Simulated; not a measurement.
## Run report: Si, geometry relaxation

Si (2 atoms in the cell), computed with DFT PBE, scalar-relativistic, plane waves, PAW, no spin polarisation.

The structure derives from a Materials Project entry. Figures and captions count atoms from 1; the log counts them from 0 in places.

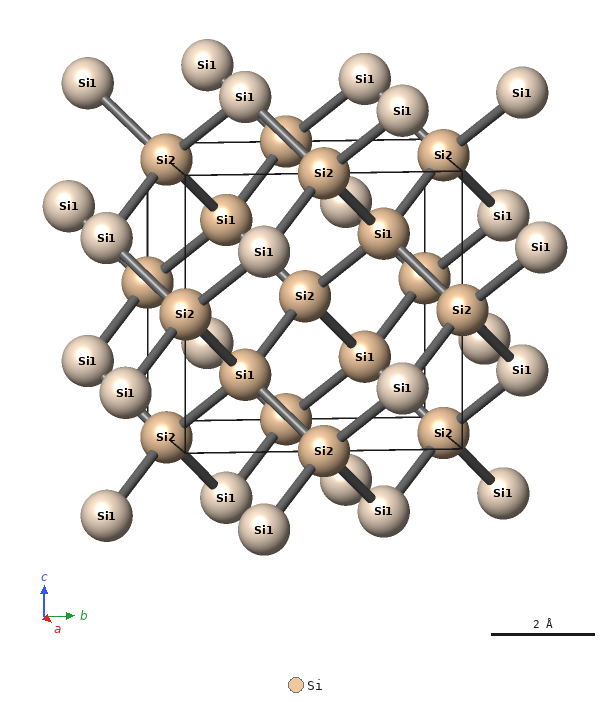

Figure 1. The starting structure (ball-and-stick view of the cell 4 times as large as that of the calculation, set on its symmetry axes, seen at an oblique angle; neighbours outside the cell are drawn fainter; atoms are numbered from 1 in the order of the input). Near neighbours in the crystal (not all of them lie inside the picture): Si has 4 Si at 2.36 Å.

Input:
```yaml
crystal:
  lattice:
    - [0.0, 2.72185119, 2.72185119]
    - [2.72185119, 0.0, 2.72185119]
    - [2.72185119, 2.72185119, 0.0]
  atoms:
    - { symbol: Si, position: [0.75, 0.75, 0.75] }
    - { symbol: Si, position: [0.5, 0.5, 0.5] }
basis:
  ecutwfc: 420
kpoints:
  mp_grid: { grid: [8, 8, 8] }
hamiltonian:
  xc: pbe
scf:
  occupations: { method: gaussian, width: 0.02 }
output:
  forces: true
  stress: true
  eigenvalues: true
  write_density: true
  write_potential: true
  elf: true
  volumetric_format: npy
relax:
  adjacent_minimum: "off"
  f_tol: 0.005
  max_steps: 80
  cell: { stress_tol: 0.05 }
```

Command:
```bash
dft run input.yaml --threads 8 --pin off --max-ram 20480MiB --backend cpu --events-out ev --progress --plain --runs-dir out
```

What the program printed:
```
Engine: dft, x86_64-unknown-linux-gnu
Pseudopotentials: kind: paw
Pseudopotential: Si, paw, valence charge 4, recommended cutoff 420 eV (normal), Si.paw
Functional definition: PBE
  parameter kappa = 0.804
  parameter beta = 0.06672455060314922
  exchange = pbe_x(kappa = kappa, mu = beta*pi^2/3)
  correlation = pbe_c(beta = beta)
Crystal: 2 atoms, lattice volume = 40.330 Å³
Basis set: ecut = 420 eV, 749 PW (Γ), exchange–correlation on 54×54×54 points (8 copies of the dense FFT grid, shifted against one another)
Bands: 8, of which v1, the nominal top of the filled ones, is band 4 counted from 1 (3 counted from 0)
Symmetry: 48 space group operations
Space group: Fd-3m (ITA 227), of the structure as read, at distance tolerance 3.4e-5 Å
k-points: 29 of 512
Non-local potential: Si, projectors of the file, l = 0: 2, l = 1: 2, l = 2: 2
PAW form: soft (Blöchl's): semilocal exchange-correlation on the pseudo side does not see the compensation charge
PAW one-centre angular grid: Si, 110 points (default); XC on 64 Gauss nodes
Initial density: superposition of atomic densities (neutral atoms: chi_scale 0, normalization atom), corrected by the library's trained network
Initial wavefunctions: pseudopotential atomic-orbital guess
Functional: x = pbe(κ = 0.804, μ = 0.2195149727645171), c = pbe(β = 0.06672455060314922)
SCF iter   1: F=—  HF=-1271.613621 eV  |F-HF|=—  |Δ(HF+E_count)|=         —  Δρ=1.14e-3  dr2=2.88e-4  ethr=1.77e-3  ⟨swp⟩=6.2  Hψ=2108  notcnv=0
preconditioner: auto → none  [insulator: Δε(μ)=0.625 eV  Ē_g=9.448 eV  σ=0.020 eV  W_gap=1.00  n_scr=8 (ndim 8)  ℏωp=16.5 eV  f_vac=0.000  D(μ)=0.00/eV (n_scr^D=0)  ε∞_Penn≈4.1]
SCF iter   2: F=—  HF=-1271.613992 eV  |F-HF|=—  |Δ(HF+E_count)|=   3.71e-4  Δρ=4.77e-4  dr2=4.71e-5  ethr=3.60e-6  ⟨swp⟩=2.1  Hψ=603  notcnv=0
SCF iter   3: F=—  HF=-1271.614035 eV  |F-HF|=—  |Δ(HF+E_count)|=   4.25e-5  Δρ=9.18e-5  dr2=2.16e-6  ethr=5.89e-7  ⟨swp⟩=2.1  Hψ=349  notcnv=0
SCF iter   4: F=—  HF=-1271.614036 eV  |F-HF|=—  |Δ(HF+E_count)|=   1.30e-6  Δρ=1.99e-5  dr2=1.20e-7  ethr=2.70e-8  ⟨swp⟩=2.0  Hψ=348  notcnv=0
iter 5 did not close the SCF: its close was put off for the readings that it lacked (scf_convergence_deferred on its scf_iter line)
SCF iter   5: F=-1271.614036 eV  HF=-1271.614036 eV  |F-HF|=8.11e-10  |Δ(HF+E_count)|=   2.67e-8  Δρ=2.51e-6  dr2=1.16e-9  ethr=1.50e-9  ⟨swp⟩=2.0  Hψ=348  notcnv=0
SCF iter   6: F=-1271.614036 eV  HF=-1271.614036 eV  |F-HF|=3.18e-12  |Δ(HF+E_count)|=  9.61e-10  Δρ=3.10e-7  dr2=2.42e-11  ethr=1.45e-11  ⟨swp⟩=4.1  Hψ=1063  notcnv=0
SCF 1 converged in 6 iterations: F = -1271.614036 eV  dr2 = 2.42e-11
  greatest PAW one-centre occupation: 0.633 electrons in one spin orbital (limit 2), on the Si atom at site 1 (counted from 0), in its partial waves of l = 0
relax step   1: F+E_penalty+E_count = -1271.61403627 eV  Δ(F+E_penalty+E_count) = +0.000e0 eV  max|allowed force component| = 4.626e-18 eV/Å  Δτ_max = 0.0000 Å  P = +1.343 GPa  Ω = 40.330 Å³  (6 SCF iters, dr2 threshold 1.00e-7 eV, accepted)
Crystal: 2 atoms, lattice volume = 40.778 Å³
Basis set: ecut = 420 eV, 821 PW (Γ), exchange–correlation on 54×54×54 points (8 copies of the dense FFT grid, shifted against one another)
Initial density: handed on by an earlier stage of this run
Initial wavefunctions: those handed on with the density
iter 1 solved again at ethr=2.76e-6 eV; its pass at ethr=3.10e-3 eV (dr2=2.21e-4 eV) is discarded
SCF iter   1: F=—  HF=-1271.616351 eV  |F-HF|=—  |Δ(HF+E_count)|=         —  Δρ=6.30e-4  dr2=2.28e-4  ethr=2.76e-6  ⟨swp⟩=2.7  Hψ=2163  notcnv=0
preconditioner: auto → none  [insulator: Δε(μ)=0.638 eV  Ē_g=9.393 eV  σ=0.020 eV  W_gap=1.00  n_scr=8 (ndim 8)  ℏωp=16.4 eV  f_vac=0.000  D(μ)=0.00/eV (n_scr^D=0)  ε∞_Penn≈4.1]
SCF iter   2: F=—  HF=-1271.616293 eV  |F-HF|=—  |Δ(HF+E_count)|=   5.84e-5  Δρ=2.52e-4  dr2=3.25e-5  ethr=2.76e-6  ⟨swp⟩=1.3  Hψ=254  notcnv=0
SCF iter   3: F=—  HF=-1271.616284 eV  |F-HF|=—  |Δ(HF+E_count)|=   8.64e-6  Δρ=2.76e-5  dr2=2.29e-7  ethr=4.06e-7  ⟨swp⟩=2.1  Hψ=348  notcnv=0
SCF iter   4: F=-1271.616284 eV  HF=-1271.616284 eV  |F-HF|=5.56e-9  |Δ(HF+E_count)|=   2.34e-7  Δρ=2.83e-6  dr2=2.48e-9  ethr=2.50e-9  ⟨swp⟩=9.0  Hψ=1680  notcnv=0
SCF 2 converged in 4 iterations: F = -1271.616284 eV  dr2 = 2.48e-9
relax step   2: F+E_penalty+E_count = -1271.61628412 eV  Δ(F+E_penalty+E_count) = -2.248e-3 eV  max|allowed force component| = 3.007e-17 eV/Å  Δτ_max = 0.0000 Å  P = +0.318 GPa  Ω = 40.778 Å³  energy of the carried Pulay correction = -6.220e-5 eV  (4 SCF iters, dr2 threshold 2.00e-7 eV, accepted)
Crystal: 2 atoms, lattice volume = 40.919 Å³
iter 1 solved again at ethr=2.67e-7 eV; its pass at ethr=3.10e-3 eV (dr2=2.14e-5 eV) is discarded
SCF iter   1: F=—  HF=-1271.616418 eV  |F-HF|=—  |Δ(HF+E_count)|=         —  Δρ=1.95e-4  dr2=2.21e-5  ethr=2.67e-7  ⟨swp⟩=2.2  Hψ=2113  notcnv=0
preconditioner: auto → none  [insulator: Δε(μ)=0.647 eV  Ē_g=9.377 eV  σ=0.020 eV  W_gap=1.00  n_scr=8 (ndim 8)  ℏωp=16.4 eV  f_vac=0.000  D(μ)=0.00/eV (n_scr^D=0)  ε∞_Penn≈4.1]
SCF iter   2: F=—  HF=-1271.616408 eV  |F-HF|=—  |Δ(HF+E_count)|=   9.73e-6  Δρ=7.88e-5  dr2=3.20e-6  ethr=2.67e-7  ⟨swp⟩=1.3  Hψ=254  notcnv=0
SCF iter   3: F=-1271.616408 eV  HF=-1271.616408 eV  |F-HF|=2.12e-8  |Δ(HF+E_count)|=   5.00e-7  Δρ=8.73e-6  dr2=2.27e-8  ethr=2.50e-9  ⟨swp⟩=6.4  Hψ=1357  notcnv=0
SCF 3 converged in 3 iterations: F = -1271.616408 eV  dr2 = 2.27e-8
relax step   3: F+E_penalty+E_count = -1271.61640766 eV  Δ(F+E_penalty+E_count) = -1.235e-4 eV  max|allowed force component| = 7.401e-17 eV/Å  Δτ_max = 0.0000 Å  P = +0.007 GPa  Ω = 40.919 Å³  energy of the carried Pulay correction = -8.164e-5 eV  (3 SCF iters, dr2 threshold 2.00e-7 eV, accepted)
Initial wavefunctions: pseudopotential atomic-orbital guess (no wavefunctions were taken with the density)
iter 1 solved again at ethr=1.03e-7 eV; its pass at ethr=3.10e-3 eV (dr2=8.23e-6 eV) is discarded
SCF iter   1: F=—  HF=-1271.616502 eV  |F-HF|=—  |Δ(HF+E_count)|=         —  Δρ=1.30e-5  dr2=2.64e-8  ethr=1.03e-7  ⟨swp⟩=3.0  Hψ=2827  notcnv=0
preconditioner: auto → none  [insulator: Δε(μ)=0.649 eV  Ē_g=9.378 eV  σ=0.020 eV  W_gap=1.00  n_scr=8 (ndim 8)  ℏωp=16.4 eV  f_vac=0.000  D(μ)=0.00/eV (n_scr^D=0)  ε∞_Penn≈4.1]
SCF iter   2: F=—  HF=-1271.616497 eV  |F-HF|=—  |Δ(HF+E_count)|=   5.71e-6  Δρ=6.67e-6  dr2=7.32e-9  ethr=3.30e-10  ⟨swp⟩=2.4  Hψ=350  notcnv=0
SCF iter   3: F=—  HF=-1271.616497 eV  |F-HF|=—  |Δ(HF+E_count)|=   4.26e-8  Δρ=4.47e-7  dr2=5.08e-11  ethr=9.15e-11  ⟨swp⟩=2.0  Hψ=347  notcnv=0
SCF iter   4: F=-1271.616497 eV  HF=-1271.616497 eV  |F-HF|=8.87e-12  |Δ(HF+E_count)|=  3.62e-11  Δρ=1.51e-7  dr2=3.59e-12  ethr=1.00e-12  ⟨swp⟩=5.9  Hψ=918  notcnv=0
SCF 4 converged in 4 iterations: F = -1271.616497 eV  dr2 = 3.59e-12
relax step   4: F+E_penalty+E_count = -1271.61649663 eV  Δ(F+E_penalty+E_count) = -8.897e-5 eV  max|allowed force component| = 3.932e-17 eV/Å  Δτ_max = 0.0000 Å  P = +0.012 GPa  Ω = 40.919 Å³  stress off target by 1.15e-2 GPa  SCF on the basis re-selected at this cell (its energy is not comparable with the rows above)  (4 SCF iters)
```

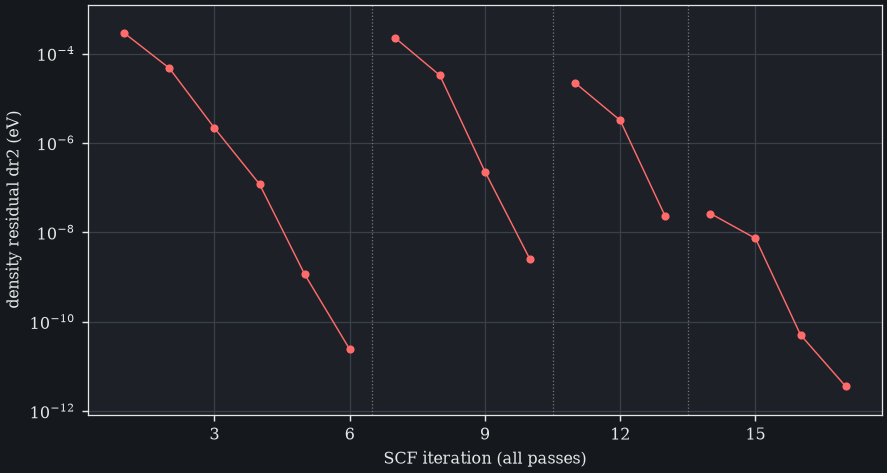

Figure 2. Convergence of the self-consistent field: density residual dr2 against the SCF iteration. The dotted lines part the SCF passes of the relaxation: geometry steps, rejected trials and re-solves on a re-selected basis. The passes take 6, 4, 3 and 4 iterations.

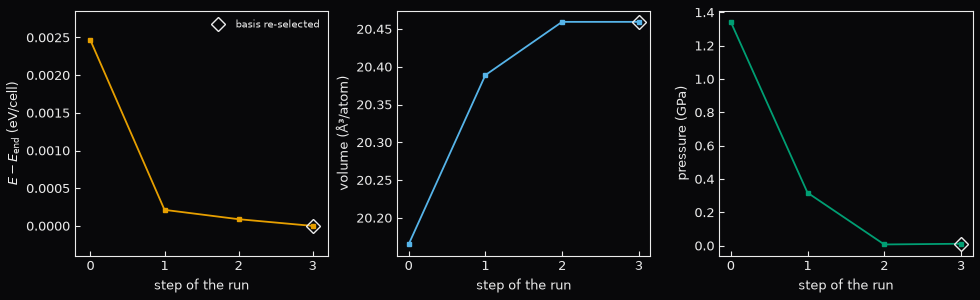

Figure 3. Progress of the relaxation, step by step (the first geometry is step 0 here and step 1 in the log). After 2 geometry steps the energy has fallen by 2.4 meV per cell of the calculation. All forces vanish by symmetry, so only the cell relaxes. Pressure: 1.34 GPa at the start and 0.01 GPa at the end. No atom moves by more than 0.005 Å relative to the cell. The volume changes by +1.5 %, with a = b = c 5.444 → 5.470 Å (+0.5 %). Among the contacts that change: Si1–Si2 2.357 → 2.369 Å. The space group stays Fd-3m (No. 227). A last SCF at the same geometry on a re-selected plane-wave basis shifts the energy by −0.1 meV per cell of the calculation. (Atoms are counted from 1 in the order of the input.)

```
basis re-selected at this cell: Δ(F+E_penalty+E_count) = -8.897e-5 eV, ΔP = +0.004 GPa vs the last step (what re-selecting the basis moved, of the pressure what is left beyond the Pulay correction that the steps carried, after the strain that the cell walked since its last selection, with what the two solves' SCF thresholds leave and, on support functions, any second-order correction that the steps lacked; it is no measure of the basis error at this ecutwfc). This SCF's stress stands 1.15e-2 GPa from its target on what of the cell is left free (relax.cell.stress_tol is 5.00e-2 GPa) and its largest allowed force component is 3.93e-17 eV/Å (relax.f_tol is 5.00e-3 eV/Å): within both
SCF converged after 4 iterations
Free energy (F): -1271.616497 eV
Harris-Foulkes:  -1271.616497 eV  (|F-HF|=8.87e-12)
Internal energy: -1271.616497 eV  (E = F + TS)
E sigma→0 (E₀):  -1271.616497 eV
Fermi energy:    6.329239 eV
--- Per-component energies (eV) ---
  E_band       = 8.031160
  E_kinetic    = 80.156527
  E_local      = -56.161366  (includes V_loc(G=0)·N_el)
  E_nonlocal   = 51.743674
  E_hartree    = 15.187325
  E_xc         = -110.122673
  E_vxc        = -93.154806  (∫ρ·V_xc dr)
  E_paw        = -1025.533991  (= ΣΔE_a)
  E_vpaw       = -4.927528  (= ΣTr[D̂ρ^β])
  E_aug_tail   = 0.000013  (compensation charges beyond the density's cutoff)
  E_ewald      = -226.886004
  E_smearing   = -0.000000  (= −TS)
  E_closure    = 0.000000  (closes the sum)
  Σ components = -1271.616497   (vs F -1271.616497, Δ=0.00e0)
--- Forces (eV/Å), atoms counted from 1 ---
  atom   1  Si     0.00000000     0.00000000     0.00000000
  atom   2  Si    -0.00000000     0.00000000    -0.00000000
  max |Σ_I F_I| component: 3.70e-17 eV/Å
--- Stress (GPa, compression-positive) ---
        0.011542      -0.000000      -0.000000
       -0.000000       0.011542      -0.000000
       -0.000000      -0.000000       0.011542
  P = ⅓ Tr σ = 0.0115 GPa (0.115 kbar)
--- Band table (eV; the first three rows and the last of 29) ---
  k-point 0: bands = ["-5.8086", "6.0052", "6.0052", "6.0052", "8.5564", "8.5564", "8.5564", "9.1216"]
  k-point 1: bands = ["-5.6083", "4.4126", "5.7223", "5.7223", "8.4404", "8.9720", "8.9720", "10.5251"]
  k-point 2: bands = ["-5.0242", "2.1175", "5.2593", "5.2593", "7.9566", "9.4903", "9.4903", "12.7442"]
  k-point 28: bands = ["-1.5884", "-1.5884", "2.2449", "2.2449", "10.2743", "10.2743", "10.9285", "10.9285"]
--- Relaxed structure (3 steps of the walk, 3 accepted, 1 SCFs on fresh bases) ---
  F+E_penalty+E_count = -1271.61649663 eV   max|allowed force component| = 3.932e-17 eV/Å   (the final SCF, on the basis selected at the relaxed cell)
  cell:  # Å, volume = 40.9189 Å³
    - [-3.0572232197373543e-34, 2.7350468775671892, 2.7350468775671892]
    - [2.7350468775671892, -7.897826650988165e-34, 2.7350468775671892]
    - [2.7350468775671892, 2.7350468775671892, -9.681206862501621e-34]
  atoms:
    - { symbol: Si, position: [0.75, 0.75, 0.75] }
    - { symbol: Si, position: [0.5, 0.5, 0.5] }
```

Trajectory as extended XYZ (Å, eV, eV/Å), 4 frames, from step=1 to step=4:
```
2
Lattice="0.0000 2.7219 2.7219 2.7219 0.0000 2.7219 2.7219 2.7219 0.0000" Properties=species:S:1:pos:R:3:forces:R:3 step=1 energy=-1271.61404 pressure_GPa=1.34
Si    4.0828    4.0828    4.0828    0.0000   0.0000   0.0000
Si    2.7219    2.7219    2.7219    0.0000   0.0000   0.0000
2
Lattice="0.0000 2.7319 2.7319 2.7319 0.0000 2.7319 2.7319 2.7319 0.0000" Properties=species:S:1:pos:R:3:forces:R:3 step=2 energy=-1271.61628 pressure_GPa=0.32
Si    4.0979    4.0979    4.0979    0.0000   0.0000   0.0000
Si    2.7319    2.7319    2.7319    0.0000   0.0000   0.0000
2
Lattice="0.0000 2.7350 2.7350 2.7350 0.0000 2.7350 2.7350 2.7350 0.0000" Properties=species:S:1:pos:R:3:forces:R:3 step=3 energy=-1271.61641 pressure_GPa=0.01
Si    4.1026    4.1026    4.1026    0.0000   0.0000   0.0000
Si    2.7350    2.7350    2.7350    0.0000   0.0000   0.0000
2
Lattice="0.0000 2.7350 2.7350 2.7350 0.0000 2.7350 2.7350 2.7350 0.0000" Properties=species:S:1:pos:R:3:forces:R:3 step=4 energy=-1271.61650 pressure_GPa=0.01
Si    4.1026    4.1026    4.1026    0.0000   0.0000   0.0000
Si    2.7350    2.7350    2.7350    0.0000   0.0000   0.0000
```

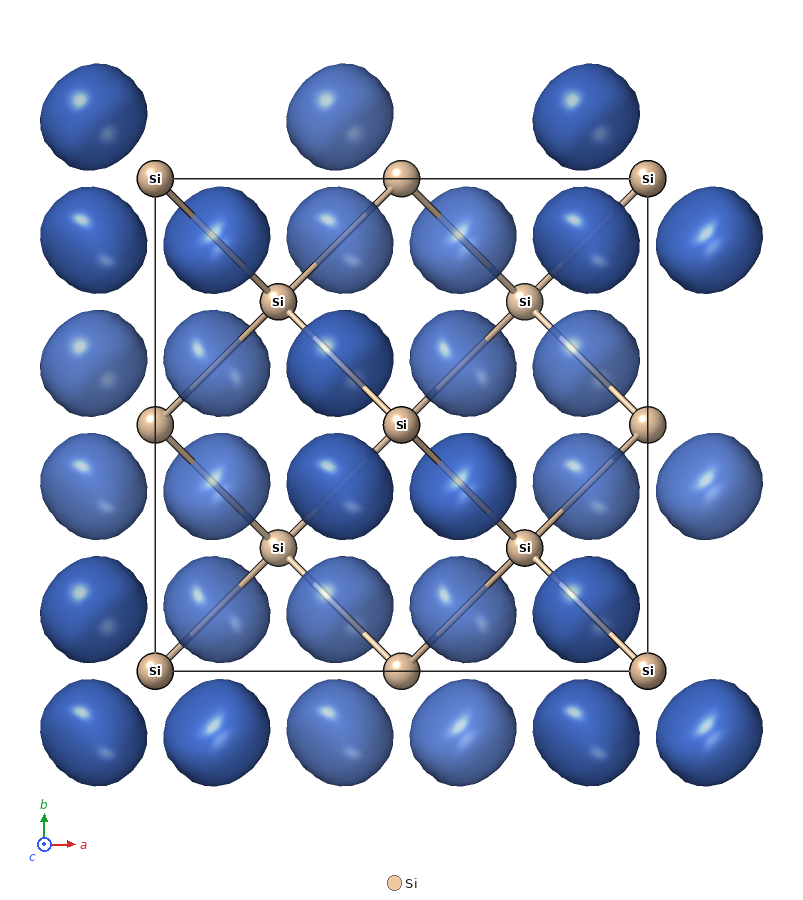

Figure 4. Isosurface of the electron localisation function at 0.85 (blue), seen along the c axis. Only the valence region is drawn (cores and ρ < 0.01 e/Å³ removed). Sticks mark near contacts. The outline is the cell set on symmetry axes. Values along the shortest contacts: Si–Si (2.37 Å): the ELF peaks at about 0.95 between the atoms, as expected for localised, shared-pair bonding. The fields are those of the smooth PAW valence density.

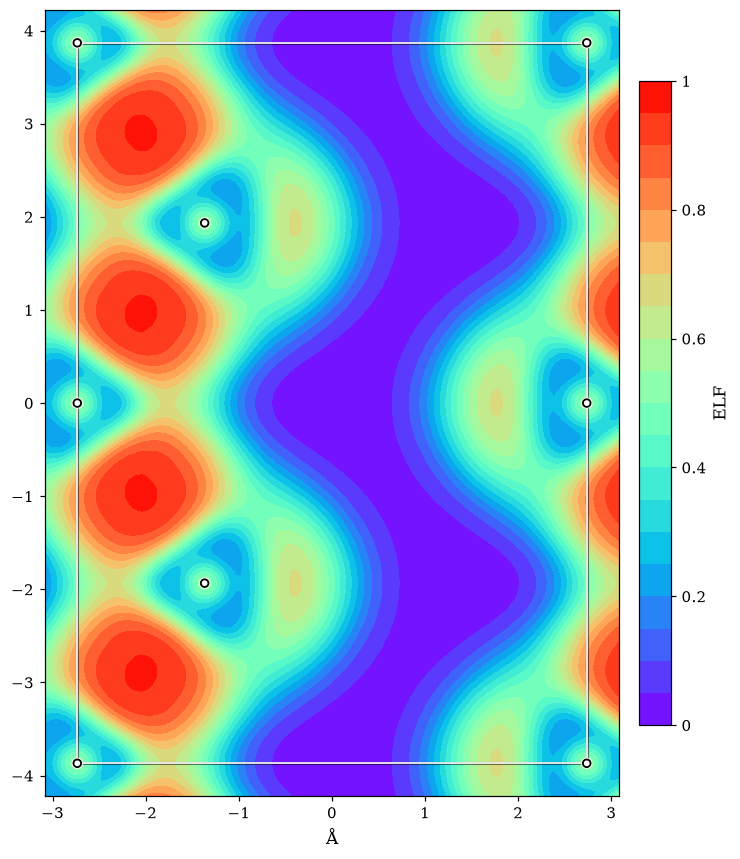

Figure 5. Electron localisation function on the (101) plane of the conventional cell. Circles mark the nuclei in the plane (Si). Si–Si (2.37 Å): the ELF peaks at about 0.95 between the atoms, as expected for localised, shared-pair bonding.

Key numbers:

- outcome: converged
- space group (tolerance 0.01 Å): Fd-3m (227)
- electrons treated: 8
- free energy: −1271.6165 eV
- Fermi energy: 6.329 eV
- gap on the k-point mesh: 0.65 eV
- pressure: 0.01 GPa
- final volume: 40.92 Å³
- largest force (length of the vector) at the end: under 0.001 eV/Å
- final cell: a = 3.868 Å, b = 3.868 Å, c = 3.868 Å, α = 60.00°, β = 60.00°, γ = 60.00°
- hardware: 8 threads of AMD EPYC (Zen 3), 32 GiB of memory available, shared host
- wall time: 1.3 s (CPU time 6.6 s)
- peak memory: 0.35 GiB
